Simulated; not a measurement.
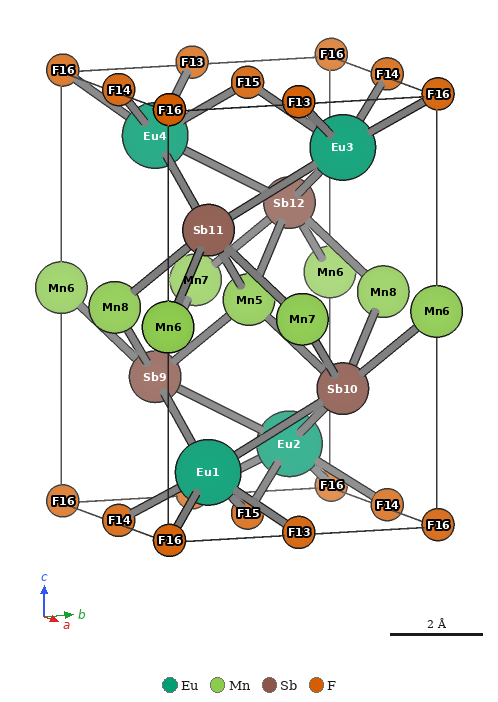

Figure 1. The structure (ball-and-stick view of the cell of the calculation, seen slightly off an axis; atoms are numbered from 1 in the order of the input). An atom can appear more than once, as a periodic image.

Single-point calculation of EuMnSbF (charge +1) (part 1 of 4)

System: EuMnSbF (defect cell, 16 atoms in the cell, total charge +1).
Method: DFT PBE+U, scalar-relativistic, plane waves, PAW, Ueff = 4 eV on Eu f; Ueff = 7 eV on Mn d, spin-polarised.

The structure derives from an entry of the Crystallography Open Database. It belongs to a series of runs on one base structure; here: search for the state of the open shells. Figures and captions count atoms from 1; the log counts them from 0 in places.

## Input
```yaml
crystal:
  lattice:
    - [-4.479788501, -4.479788501, 0.0]
    - [4.479788501, -4.479788501, 0.0]
    - [0.0, 0.0, 9.549041485]
  atoms:
    - { symbol: Eu, position: [0.7515094602, 0.2480594661, 0.1310273828], spin: 6.0 }
    - { symbol: Eu, position: [0.25, 0.75, 0.1331148155], spin: 7.46 }
    - { symbol: Eu, position: [0.75, 0.75, 0.8668851845], spin: 7.46 }
    - { symbol: Eu, position: [0.25, 0.25, 0.8668851845], spin: 7.46 }
    - { symbol: Mn, position: [0.5, 0.5, 0.5], spin: 5.17 }
    - { symbol: Mn, position: [1.0, 0.0, 0.5], spin: 5.17 }
    - { symbol: Mn, position: [0.0, 0.5, 0.5], spin: 5.17 }
    - { symbol: Mn, position: [0.5, 0.0, 0.5], spin: 5.17 }
    - { symbol: Sb, position: [0.25, 0.25, 0.3069761189] }
    - { symbol: Sb, position: [0.75, 0.75, 0.3069761189] }
    - { symbol: Sb, position: [0.75, 0.25, 0.6930238811] }
    - { symbol: Sb, position: [0.25, 0.75, 0.6930238811] }
    - { symbol: F, position: [-0.0087371409, 0.4902282639, 0.0048059295] }
    - { symbol: F, position: [0.5093107667, 0.0111318373, 0.0059922257] }
    - { symbol: F, position: [0.5113508667, 0.4901033964, 0.0056297058] }
    - { symbol: F, position: [-0.0112121734, 0.0096938215, 0.0036594212] }
total_charge: 1
basis:
  ecutwfc: 420
  xc_grid: 2
kpoints:
  mp_grid: { grid: [1, 1, 1], shift: [0.0, 0.0, 0.0] }
hamiltonian:
  xc: pbe
  hubbard:
    sites:
      - { species: Eu, l: f, u_eff: 4.0 }
      - { species: Mn, l: d, u_eff: 7.0 }
scf:
  occupations: { method: gaussian, width: 0.02 }
output:
  forces: true
  stress: false
  eigenvalues: true
  populations: true
  hubbard: { sites: [{ species: Eu, l: f }] }
magnetization:
  spin_polarized: true
```

Hardware: 8 threads of Arm Neoverse V1, 24 GiB of memory available, shared host.

Command:
```bash
dft run input.yaml --threads 8 --pin off --max-ram 14336MiB --backend cpu --events-out ev --progress --plain --runs-dir out
```

## What the program printed
```
Eu: projections on atomic orbitals take those of the free atom [Kr 4d10] 4f7 5s2 5p6 5d0 6s2, of charge +0.00 (hamiltonian.pseudopotentials.projection_atoms); the dataset's partial waves leave at most 1.0e-3 of an orbital's norm unspanned inside its sphere
Mn: projections on atomic orbitals take those of the free atom [Ne] 3s2 3p6 3d5 4s2, of charge +0.00 (hamiltonian.pseudopotentials.projection_atoms); the dataset's partial waves leave at most 9.0e-7 of an orbital's norm unspanned inside its sphere
Sb: projections on atomic orbitals take those of the free atom [Kr] 4d10 5s2 5p3, of charge +0.00 (hamiltonian.pseudopotentials.projection_atoms); the dataset's partial waves leave at most 3.6e-6 of an orbital's norm unspanned inside its sphere
F: projections on atomic orbitals take those of the free atom [He] 2s2 2p5, of charge +0.00 (hamiltonian.pseudopotentials.projection_atoms); the dataset's partial waves leave at most 1.6e-8 of an orbital's norm unspanned inside its sphere
Engine: dft, aarch64-unknown-linux-gnu
Pseudopotentials: kind: paw
Pseudopotential: Eu, paw, valence charge 17, recommended cutoff 420 eV (normal), Eu.paw
Pseudopotential: Mn, paw, valence charge 15, recommended cutoff 420 eV (normal), Mn.paw
Pseudopotential: Sb, paw, valence charge 15, recommended cutoff 420 eV (normal), Sb.paw
Pseudopotential: F, paw, valence charge 7, recommended cutoff 420 eV (normal), F.paw
Functional definition: PBE
  parameter kappa = 0.804
  parameter beta = 0.06672455060314922
  exchange = pbe_x(kappa = kappa, mu = beta*pi^2/3)
  correlation = pbe_c(beta = beta)
Crystal: 16 atoms, lattice volume = 383.270 Å³
Basis set: ecut = 420 eV, 7515 PW (Γ), exchange–correlation on 90×90×128 points (8 copies of the dense FFT grid, shifted against one another)
Bands: 159, of which v1, the nominal top of the filled ones, is band 108 counted from 1 (107 counted from 0)
Symmetry: 1 space group operations
Space group: P1 (ITA 1), of the structure as read, at distance tolerance 7.3e-5 Å
Magnetic group: BNS 1.1 (UNI 1), of the structure as read, at distance tolerance 7.3e-5 Å
k-points: 1
Non-local potential: Eu, projectors of the file, l = 0: 3, l = 1: 2, l = 2: 2, l = 3: 3
Non-local potential: Mn, projectors of the file, l = 0: 3, l = 1: 2, l = 2: 3, l = 3: 1
Non-local potential: Sb, projectors of the file, l = 0: 2, l = 1: 2, l = 2: 2, l = 3: 2
Non-local potential: F, projectors of the file, l = 0: 2, l = 1: 2, l = 2: 1
PAW form: soft (Blöchl's): semilocal exchange-correlation on the pseudo side does not see the compensation charge
PAW one-centre angular grid: Eu, 590 points (default); XC on 64 Gauss nodes
PAW one-centre angular grid: Mn, 590 points (default); XC on 64 Gauss nodes
PAW one-centre angular grid: Sb, 590 points (default); XC on 64 Gauss nodes
PAW one-centre angular grid: F, 110 points (default); XC on 64 Gauss nodes
Initial density: superposition of atomic densities (chi_scale 0.1, normalization cell, long waves kept whole (reshape's long-wave potential 6.51 eV rms))
Starting moments: Σ|m| = 49.06 μB on 8 of 16 sites
Initial wavefunctions: pseudopotential atomic-orbital guess
Functional: x = pbe(κ = 0.804, μ = 0.2195149727645171), c = pbe(β = 0.06672455060314922)
```

Run time: the PBE+U single point behind this (16 atoms in its input) took 40 s of wall time on 8 threads of Arm Neoverse V1. The machine was shared, and the program was a development build.
